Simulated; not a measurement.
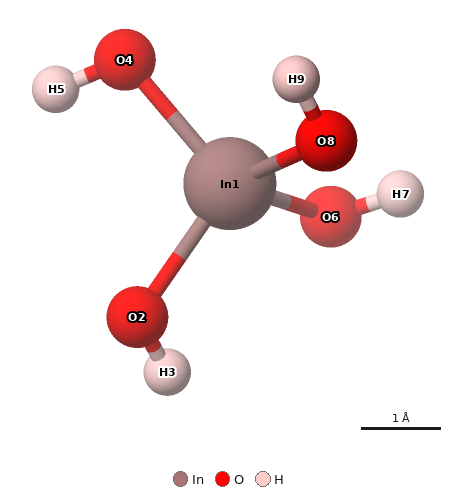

*The structure as given in the input (ball-and-stick view, seen at a tilt; atoms are numbered from 1 in the order of the input). Sticks mark near contacts.*

# Molecular dynamics, with input and output: InH4O4 (charge −1)

System: InH4O4, charge −1.
Method: RKS BLYP-d4/def2-SVP.

The geometry comes from this level: PBE0-D4/def2-SVPD. Figures and captions count atoms from 1; the log counts them from 0 in places.

Input file
```yaml
crystal:
  periodic: [false, false, false]
  atoms:
    - {symbol: In, position_ang: [0.000477, 0.000814, -0.000645]}
    - {symbol: O, position_ang: [-0.018686, 0.156812, 2.064848]}
    - {symbol: H, position_ang: [-0.651069, 0.840776, 2.302073]}
    - {symbol: O, position_ang: [1.999539, -0.107984, -0.532194]}
    - {symbol: H, position_ang: [2.521724, 0.093684, 0.249159]}
    - {symbol: O, position_ang: [-1.085829, 1.622282, -0.694454]}
    - {symbol: H, position_ang: [-1.677248, 1.305652, -1.382794]}
    - {symbol: O, position_ang: [-0.893557, -1.668618, -0.840107]}
    - {symbol: H, position_ang: [-0.195351, -2.243418, -1.165865]}
basis:
  gaussian: {orbitals: def2-SVP}
total_charge: -1
hamiltonian: {xc: {name: BLYP}, dispersion: d4}
md: {timestep: 0.5 fs, n_steps: 15, ensemble: nve, temperature: 1000, initial_velocities: maxwell_boltzmann, seed: 714}
scf: {omitted_lower_state_checks: [starts]}
```

Machine: 4 threads of Arm Neoverse V1, 95 GiB of memory available, shared host.

Run as:
```bash
dft run in.yaml --threads 4 --pin off --events-out ev --progress --plain --max-ram 3916MiB
```

Output
```
Functional definition: BLYP
  name "BLYP"
  cite "Becke, Phys. Rev. A 38, 3098 (1988) doi:10.1103/PhysRevA.38.3098"
  cite "Lee, Yang & Parr, Phys. Rev. B 37, 785 (1988) doi:10.1103/PhysRevB.37.785"
  parameter beta = 0.0042
  parameter a = 0.04918
  parameter b = 0.132
  parameter c = 0.2533
  parameter d = 0.349
  exchange = b88_x(beta = beta)
  correlation = lyp_c(a = a, b = b, c = c, d = d)
these checks for a lower state are left out or cut short: starts
1120 factors; their error is unknown
mean field evaluation 1: about -13408.2839 eV, gradient 8.2e1 eV
mean field evaluation 2: about -13342.9444 eV, gradient 1.9e2 eV
mean field evaluation 4: about -13420.6428 eV, gradient 1.6e0 eV
mean field evaluation 8: about -13420.6548 eV, gradient 1.1e-1 eV
mean field evaluation 16: about -13420.6299 eV, gradient 2.4e-5 eV
mean field -13420.62989969 eV, -493.1990519838 hartree, gradient 2.4e-5 eV, S^2 0.000000; 0 other end points of the search recorded, 0 dependent functions left out
the calculation of the forces begins
reference -13420.63029044 eV, -493.1990663438 hartree; 29, 29 occupied and 73, 73 virtual orbitals, 1120 factors
md step     0: t =     0.00 fs  T =  1000.0 K  F+E_penalty+E_count = -13420.98293976 eV  E_kin = 0.904820 eV  conserved = -13420.07811977 eV  (25 SCF iters)
these checks for a lower state are left out or cut short: starts, cluster_reference, orbital_swaps, neighbouring_geometries, increment
1120 factors; their error is unknown
mean field -13420.64018669 eV, -493.1994300242 hartree, gradient 1.8e-5 eV, S^2 0.000000; 0 other end points of the search recorded, 0 dependent functions left out
[... from here on the field's lines of each further geometry are left out, up to the last ...]
md step     1: t =     0.50 fs  T =  1011.3 K  F+E_penalty+E_count = -13420.99384220 eV  E_kin = 0.915089 eV  conserved = -13420.07875355 eV  (28 SCF iters, 3 dispersion substeps)
md step     2: t =     1.00 fs  T =   982.5 K  F+E_penalty+E_count = -13420.96726919 eV  E_kin = 0.889018 eV  conserved = -13420.07825150 eV  (28 SCF iters, 3 dispersion substeps)
md step     3: t =     1.50 fs  T =   921.5 K  F+E_penalty+E_count = -13420.91097862 eV  E_kin = 0.833830 eV  conserved = -13420.07714887 eV  (28 SCF iters, 3 dispersion substeps)
md step     4: t =     2.00 fs  T =   847.0 K  F+E_penalty+E_count = -13420.84239724 eV  E_kin = 0.766420 eV  conserved = -13420.07597707 eV  (28 SCF iters, 3 dispersion substeps)
md step     5: t =     2.50 fs  T =   779.6 K  F+E_penalty+E_count = -13420.78042613 eV  E_kin = 0.705367 eV  conserved = -13420.07505875 eV  (29 SCF iters, 3 dispersion substeps)
md step     6: t =     3.00 fs  T =   735.6 K  F+E_penalty+E_count = -13420.74009819 eV  E_kin = 0.665554 eV  conserved = -13420.07454424 eV  (28 SCF iters, 3 dispersion substeps)
md step     7: t =     3.50 fs  T =   724.3 K  F+E_penalty+E_count = -13420.72988086 eV  E_kin = 0.655378 eV  conserved = -13420.07450314 eV  (29 SCF iters, 3 dispersion substeps)
md step     8: t =     4.00 fs  T =   746.5 K  F+E_penalty+E_count = -13420.75040354 eV  E_kin = 0.675435 eV  conserved = -13420.07496811 eV  (29 SCF iters, 3 dispersion substeps)
md step     9: t =     4.50 fs  T =   793.6 K  F+E_penalty+E_count = -13420.79397899 eV  E_kin = 0.718069 eV  conserved = -13420.07591045 eV  (27 SCF iters, 3 dispersion substeps)
md step    10: t =     5.00 fs  T =   848.9 K  F+E_penalty+E_count = -13420.84527329 eV  E_kin = 0.768108 eV  conserved = -13420.07716548 eV  (28 SCF iters, 3 dispersion substeps)
md step    11: t =     5.50 fs  T =   890.7 K  F+E_penalty+E_count = -13420.88422647 eV  E_kin = 0.805881 eV  conserved = -13420.07834593 eV  (28 SCF iters, 3 dispersion substeps)
md step    12: t =     6.00 fs  T =   899.1 K  F+E_penalty+E_count = -13420.89236372 eV  E_kin = 0.813517 eV  conserved = -13420.07884640 eV  (28 SCF iters, 3 dispersion substeps)
md step    13: t =     6.50 fs  T =   866.4 K  F+E_penalty+E_count = -13420.86205722 eV  E_kin = 0.783944 eV  conserved = -13420.07811321 eV  (28 SCF iters, 3 dispersion substeps)
md step    14: t =     7.00 fs  T =   804.8 K  F+E_penalty+E_count = -13420.80438526 eV  E_kin = 0.728171 eV  conserved = -13420.07621384 eV  (28 SCF iters, 3 dispersion substeps)
the calculation of the forces begins
reference -13420.38762464 eV, -493.1901485401 hartree; 29, 29 occupied and 73, 73 virtual orbitals, 1120 factors
these checks for a lower state are left out or cut short: starts
1120 factors; their error is unknown
mean field -13420.38723714 eV, -493.1901342998 hartree, gradient 9.8e-6 eV, S^2 0.000000; 0 other end points of the search recorded, 0 dependent functions left out
the calculation of the forces begins
reference -13420.38762464 eV, -493.1901485401 hartree; 29, 29 occupied and 73, 73 virtual orbitals, 1120 factors
md step    15: t =     7.50 fs  T =   744.0 K  F+E_penalty+E_count = -13420.74737761 eV  E_kin = 0.673151 eV  conserved = -13420.07422697 eV  (12 SCF iters, 3 dispersion substeps)
```

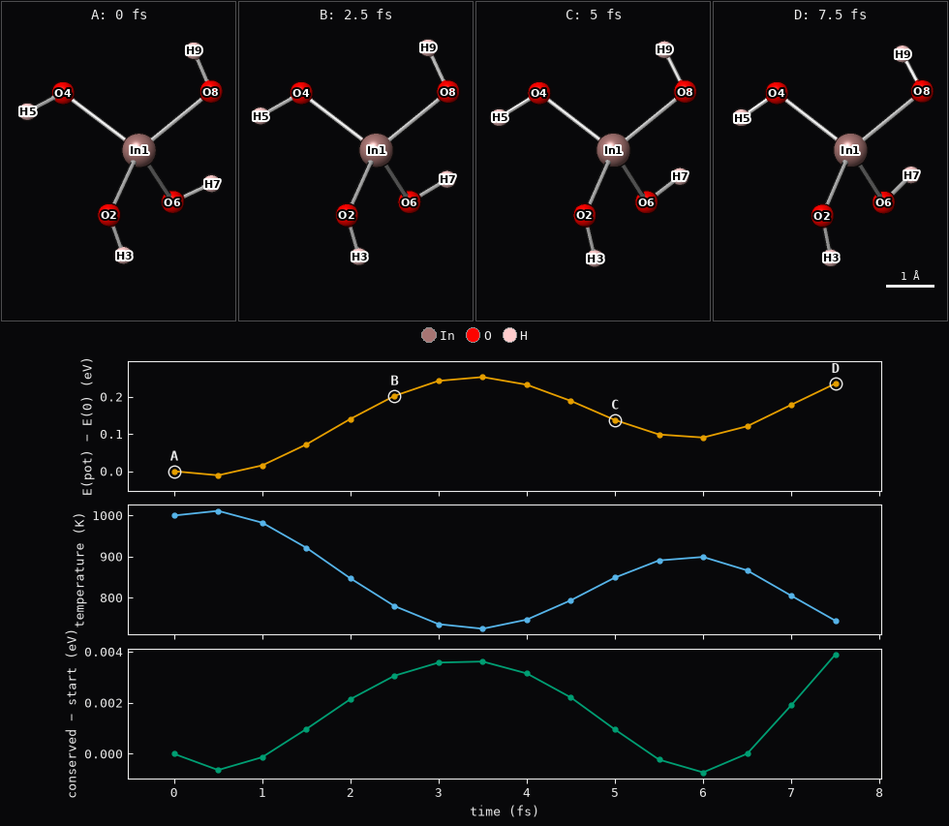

*Frames of the molecular dynamics (ball-and-stick, seen at a tilt) above the curves, on which the letters mark them.*

The trajectory kept here has 16 frames over 7.5 fs. The temperature starts at 1000 K, ranges from 724 to 1011 K and averages 824 K over the second half. The potential energy ends 0.236 eV above its first value. The conserved quantity stays within 0.0046 eV. After an unweighted best fit of the last frame on the first, the root-mean-square displacement is 0.20 Å, and H5 has moved furthest (0.33 Å).

```
Total energy: -13420.74776511 eV, -493.2033834582 hartree
Atom 0 at     0.005494     0.005937    -0.009934 Å, force    -0.339236    -0.562233     1.143230 eV/Å
Atom 1 at    -0.056949     0.164222     2.061238 Å, force     0.034776     0.059352     0.534888 eV/Å
Atom 2 at    -0.584856     0.948435     2.326640 Å, force     0.036968    -0.162064    -0.282425 eV/Å
Atom 3 at     1.959033    -0.146454    -0.521147 Å, force    -0.224074    -1.743431    -1.955092 eV/Å
Atom 4 at     2.434763     0.446024     0.014722 Å, force     1.308770     1.657648     1.539850 eV/Å
Atom 5 at    -1.072837     1.584572    -0.629627 Å, force    -0.313112     1.532719     0.537803 eV/Å
Atom 6 at    -1.355582     1.334912    -1.505068 Å, force    -0.475129    -0.230696    -1.168547 eV/Å
Atom 7 at    -0.884987    -1.686640    -0.812861 Å, force    -1.529619     0.371879     0.970469 eV/Å
Atom 8 at    -0.159718    -1.938661    -1.355110 Å, force     1.500656    -0.923174    -1.320177 eV/Å
Dipole moment:     0.144215     0.271919    -0.229079 e Å
Checks for a lower state left out: starts
```

Trajectory as extended XYZ (Å, eV, eV/Å), 16 frames, from step=0 to step=15
```
9
Properties=species:S:1:pos:R:3:forces:R:3 step=0 time_fs=0.0 energy=-13420.98294 temperature=1000.0
In    0.0005    0.0008   -0.0006   -0.0006  -0.0013   0.0009
O    -0.0187    0.1568    2.0648    0.5985  -0.6407   0.2662
H    -0.6511    0.8408    2.3021   -0.5716   0.5861   0.0684
O     1.9995   -0.1080   -0.5322   -0.0308  -0.2065  -0.8959
H     2.5217    0.0937    0.2492    0.3287   0.2026   0.7297
O    -1.0858    1.6223   -0.6945    0.3300   0.7023   0.4948
H    -1.6772    1.3057   -1.3828   -0.4425  -0.3909  -0.5777
O    -0.8936   -1.6686   -0.8401   -0.8940   0.1503   0.1310
H    -0.1954   -2.2434   -1.1659    0.6824  -0.4019  -0.2174
9
Properties=species:S:1:pos:R:3:forces:R:3 step=1 time_fs=0.5 energy=-13420.99384 temperature=1011.3
In    0.0008    0.0012   -0.0013   -0.0201  -0.0312   0.0918
O    -0.0215    0.1576    2.0641    0.7177  -0.7796   0.2224
H    -0.6429    0.8451    2.3059   -0.6877   0.7223   0.1087
O     1.9950   -0.1111   -0.5323    0.5921  -0.0040  -0.1378
H     2.5339    0.1270    0.2526   -0.2281  -0.0125  -0.0644
O    -1.0841    1.6192   -0.6891   -0.0320   0.6121   0.1054
H    -1.6632    1.3049   -1.4025   -0.1293  -0.2217  -0.2219
O    -0.8938   -1.6687   -0.8375   -0.2796  -0.3694  -0.1673
H    -0.1765   -2.2337   -1.1888    0.0671   0.0839   0.0630
9
Properties=species:S:1:pos:R:3:forces:R:3 step=2 time_fs=1.0 energy=-13420.96727 temperature=982.5
In    0.0012    0.0015   -0.0020   -0.0408  -0.0616   0.1814
O    -0.0243    0.1582    2.0634    0.7443  -0.8206   0.2151
H    -0.6364    0.8511    2.3099   -0.7110   0.7598   0.1141
O     1.9906   -0.1142   -0.5325    1.1671   0.2319   0.5137
H     2.5456    0.1604    0.2558   -0.7346  -0.2617  -0.7512
O    -1.0824    1.6162   -0.6838   -0.3947   0.5185  -0.3271
H    -1.6495    1.3036   -1.4227    0.1831  -0.0474   0.1764
O    -0.8941   -1.6689   -0.8348    0.2968  -0.8174  -0.4733
H    -0.1575   -2.2238   -1.2115   -0.5100   0.4984   0.3509
9
Properties=species:S:1:pos:R:3:forces:R:3 step=3 time_fs=1.5 energy=-13420.91098 temperature=921.5
In    0.0015    0.0019   -0.0027   -0.0629  -0.0926   0.2679
O    -0.0269    0.1587    2.0628    0.6771  -0.7551   0.2486
H    -0.6316    0.8589    2.3143   -0.6402   0.6902   0.0801
O     1.9864   -0.1173   -0.5326    1.6452   0.4655   1.0065
H     2.5555    0.1930    0.2573   -1.1438  -0.5087  -1.2776
O    -1.0807    1.6133   -0.6785   -0.7156   0.4417  -0.7483
H    -1.6353    1.3022   -1.4425    0.4528   0.1103   0.5628
O    -0.8944   -1.6692   -0.8323    0.7804  -1.1574  -0.7511
H    -0.1397   -2.2128   -1.2335   -0.9931   0.8062   0.6111
9
Properties=species:S:1:pos:R:3:forces:R:3 step=4 time_fs=2.0 energy=-13420.84240 temperature=847.0
In    0.0019    0.0023   -0.0034   -0.0863  -0.1244   0.3501
O    -0.0294    0.1591    2.0622    0.5326  -0.5951   0.3190
H    -0.6283    0.8684    2.3188   -0.4916   0.5254   0.0104
O     1.9824   -0.1203   -0.5325    2.0101   0.6727   1.3352
H     2.5626    0.2245    0.2557   -1.4409  -0.7291  -1.6367
O    -1.0792    1.6104   -0.6733   -0.9703   0.3932  -1.1177
H    -1.6200    1.3010   -1.4609    0.6562   0.2384   0.8969
O    -0.8946   -1.6696   -0.8298    1.1491  -1.3823  -0.9797
H    -0.1243   -2.1998   -1.2539   -1.3588   1.0013   0.8227
9
Properties=species:S:1:pos:R:3:forces:R:3 step=5 time_fs=2.5 energy=-13420.78043 temperature=779.6
In    0.0022    0.0026   -0.0040   -0.1108  -0.1569   0.4275
O    -0.0318    0.1594    2.0616    0.3394  -0.3689   0.4154
H    -0.6262    0.8791    2.3234   -0.2939   0.2938  -0.0848
O     1.9787   -0.1232   -0.5322    2.2624   0.8394   1.5153
H     2.5663    0.2543    0.2501   -1.6280  -0.9082  -1.8434
O    -1.0777    1.6076   -0.6683   -1.1497   0.3777  -1.4097
H    -1.6032    1.3004   -1.4772    0.7845   0.3312   1.1532
O    -0.8945   -1.6703   -0.8275    1.3994  -1.5003  -1.1489
H    -0.1121   -2.1843   -1.2724   -1.6034   1.0922   0.9755
9
Properties=species:S:1:pos:R:3:forces:R:3 step=6 time_fs=3.0 energy=-13420.74010 temperature=735.6
In    0.0026    0.0030   -0.0047   -0.1361  -0.1904   0.5005
O    -0.0342    0.1597    2.0611    0.1299  -0.1122   0.5235
H    -0.6247    0.8906    2.3277   -0.0796   0.0315  -0.1916
O     1.9754   -0.1260   -0.5317    2.4082   0.9566   1.5656
H     2.5661    0.2818    0.2402   -1.7123  -1.0363  -1.9160
O    -1.0765    1.6048   -0.6635   -1.2536   0.3956  -1.6097
H    -1.5845    1.3007   -1.4907    0.8383   0.3874   1.3171
O    -0.8943   -1.6712   -0.8254    1.5350  -1.5241  -1.2534
H    -0.1038   -2.1663   -1.2886   -1.7299   1.0918   1.0640
9
Properties=species:S:1:pos:R:3:forces:R:3 step=7 time_fs=3.5 energy=-13420.72988 temperature=724.3
In    0.0029    0.0033   -0.0053   -0.1618  -0.2250   0.5699
O    -0.0366    0.1599    2.0607   -0.0672   0.1401   0.6286
H    -0.6235    0.9021    2.3316    0.1225  -0.2264  -0.2962
O     1.9724   -0.1287   -0.5310    2.4515   1.0149   1.4997
H     2.5618    0.3069    0.2257   -1.6983  -1.1038  -1.8679
O    -1.0755    1.6022   -0.6589   -1.2866   0.4457  -1.7093
H    -1.5638    1.3018   -1.5011    0.8225   0.4078   1.3802
O    -0.8938   -1.6723   -0.8235    1.5587  -1.4653  -1.2887
H    -0.0996   -2.1457   -1.3022   -1.7411   1.0120   1.0837
9
Properties=species:S:1:pos:R:3:forces:R:3 step=8 time_fs=4.0 energy=-13420.75040 temperature=746.5
In    0.0033    0.0037   -0.0060   -0.1875  -0.2608   0.6371
O    -0.0389    0.1602    2.0603   -0.2306   0.3596   0.7184
H    -0.6220    0.9131    2.3348    0.2907  -0.4512  -0.3870
O     1.9698   -0.1312   -0.5300    2.3912   1.0020   1.3226
H     2.5535    0.3293    0.2067   -1.5856  -1.0981  -1.7044
O    -1.0746    1.5995   -0.6546   -1.2553   0.5259  -1.7031
H    -1.5411    1.3039   -1.5082    0.7439   0.3941   1.3370
O    -0.8931   -1.6737   -0.8217    1.4689  -1.3331  -1.2486
H    -0.0996   -2.1226   -1.3132   -1.6358   0.8615   1.0280
9
Properties=species:S:1:pos:R:3:forces:R:3 step=9 time_fs=4.5 energy=-13420.79398 temperature=793.6
In    0.0036    0.0040   -0.0066   -0.2127  -0.2982   0.7033
O    -0.0413    0.1605    2.0601   -0.3471   0.5263   0.7841
H    -0.6198    0.9230    2.3371    0.4118  -0.6228  -0.4560
O     1.9675   -0.1335   -0.5288    2.2218   0.9000   1.0326
H     2.5413    0.3491    0.1836   -1.3687  -1.0008  -1.4238
O    -1.0739    1.5970   -0.6505   -1.1674   0.6346  -1.5872
H    -1.5166    1.3070   -1.5121    0.6107   0.3481   1.1837
O    -0.8922   -1.6752   -0.8202    1.2605  -1.1350  -1.1247
H    -0.1035   -2.0975   -1.3218   -1.4090   0.6479   0.8880
9
Properties=species:S:1:pos:R:3:forces:R:3 step=10 time_fs=5.0 energy=-13420.84527 temperature=848.9
In    0.0039    0.0044   -0.0072   -0.2369  -0.3374   0.7701
O    -0.0438    0.1609    2.0600   -0.4103   0.6278   0.8200
H    -0.6166    0.9314    2.3382    0.4789  -0.7282  -0.4980
O     1.9656   -0.1357   -0.5275    1.9371   0.6868   0.6261
H     2.5259    0.3665    0.1572   -1.0409  -0.7900  -1.0234
O    -1.0735    1.5946   -0.6467   -1.0328   0.7693  -1.3613
H    -1.4907    1.3109   -1.5131    0.4328   0.2722   0.9199
O    -0.8911   -1.6769   -0.8188    0.9279  -0.8803  -0.9081
H    -0.1107   -2.0709   -1.3282   -1.0558   0.3798   0.6547
9
Properties=species:S:1:pos:R:3:forces:R:3 step=11 time_fs=5.5 energy=-13420.88423 temperature=890.7
In    0.0042    0.0047   -0.0078   -0.2599  -0.3787   0.8388
O    -0.0463    0.1614    2.0600   -0.4181   0.6571   0.8233
H    -0.6123    0.9380    2.3382    0.4899  -0.7605  -0.5105
O     1.9640   -0.1378   -0.5261    1.5380   0.3425   0.1076
H     2.5080    0.3821    0.1283   -0.6024  -0.4456  -0.5084
O    -1.0731    1.5922   -0.6431   -0.8651   0.9257  -1.0330
H    -1.4637    1.3154   -1.5120    0.2237   0.1714   0.5532
O    -0.8899   -1.6788   -0.8176    0.4744  -0.5836  -0.5955
H    -0.1205   -2.0433   -1.3331   -0.5804   0.0715   0.3245
9
Properties=species:S:1:pos:R:3:forces:R:3 step=12 time_fs=6.0 energy=-13420.89236 temperature=899.1
In    0.0046    0.0050   -0.0083   -0.2816  -0.4220   0.9103
O    -0.0489    0.1620    2.0601   -0.3720   0.6114   0.7934
H    -0.6068    0.9429    2.3369    0.4457  -0.7165  -0.4929
O     1.9626   -0.1398   -0.5246    1.0460  -0.1369  -0.4953
H     2.4886    0.3965    0.0981   -0.0737   0.0362   0.0923
O    -1.0729    1.5900   -0.6397   -0.6834   1.0958  -0.6245
H    -1.4362    1.3204   -1.5095    0.0027   0.0543   0.1063
O    -0.8885   -1.6807   -0.8164   -0.0755  -0.2701  -0.1982
H    -0.1317   -2.0155   -1.3371   -0.0084  -0.2523  -0.0914
9
Properties=species:S:1:pos:R:3:forces:R:3 step=13 time_fs=6.5 energy=-13420.86206 temperature=866.4
In    0.0049    0.0053   -0.0089   -0.3019  -0.4673   0.9852
O    -0.0516    0.1627    2.0604   -0.2757   0.4916   0.7321
H    -0.6002    0.9460    2.3345    0.3502  -0.5972  -0.4464
O     1.9613   -0.1419   -0.5233    0.5189  -0.7166  -1.1159
H     2.4691    0.4111    0.0682    0.4894   0.6200   0.7106
O    -1.0728    1.5880   -0.6363   -0.5130   1.2663  -0.1798
H    -1.4087    1.3255   -1.5067   -0.2051  -0.0648  -0.3767
O    -0.8872   -1.6827   -0.8153   -0.6621   0.0226   0.2461
H    -0.1429   -1.9884   -1.3415    0.5994  -0.5547  -0.5552
9
Properties=species:S:1:pos:R:3:forces:R:3 step=14 time_fs=7.0 energy=-13420.80438 temperature=804.8
In    0.0052    0.0056   -0.0094   -0.3211  -0.5142   1.0632
O    -0.0542    0.1634    2.0608   -0.1364   0.3034   0.6436
H    -0.5928    0.9477    2.3310    0.2102  -0.4082  -0.3742
O     1.9602   -0.1441   -0.5221    0.0557  -1.3020  -1.6444
H     2.4508    0.4271    0.0400    0.9895   1.2106   1.2353
O    -1.0728    1.5862   -0.6330   -0.3817   1.4187   0.2344
H    -1.3817    1.3304   -1.5049   -0.3723  -0.1668  -0.8286
O    -0.8860   -1.6847   -0.8141   -1.1866   0.2495   0.6669
H    -0.1527   -1.9626   -1.3471    1.1425  -0.7910  -0.9962
9
Properties=species:S:1:pos:R:3:forces:R:3 step=15 time_fs=7.5 energy=-13420.74738 temperature=744.0
In    0.0055    0.0059   -0.0099   -0.3392  -0.5622   1.1432
O    -0.0569    0.1642    2.0612    0.0348   0.0594   0.5349
H    -0.5849    0.9484    2.3266    0.0370  -0.1621  -0.2824
O     1.9590   -0.1465   -0.5211   -0.2241  -1.7434  -1.9551
H     2.4348    0.4460    0.0147    1.3088   1.6576   1.5398
O    -1.0728    1.5846   -0.6296   -0.3131   1.5327   0.5378
H    -1.3556    1.3349   -1.5051   -0.4751  -0.2307  -1.1685
O    -0.8850   -1.6866   -0.8129   -1.5296   0.3719   0.9705
H    -0.1597   -1.9387   -1.3551    1.5007  -0.9232  -1.3202
```

Summary

```csv
quantity,value
outcome,finished
mean temperature over the second half,824 K
trajectory,"15 steps, 7.5 fs"
ensemble,nve
temperature in the input,1000 K
time step,0.5 fs
potential energy (last step),−13420.7478 eV
mean-field energy (last step),−13420.3876 eV
dispersion energy (last step),−0.3601 eV
SCF solution under orbital rotations (last step),stable
largest force (length of the vector) (last step),2.629 eV/Å
wall time,17 s (CPU time 61 s)
peak memory,0.46 GiB
```

So short a trajectory is not equilibrated.
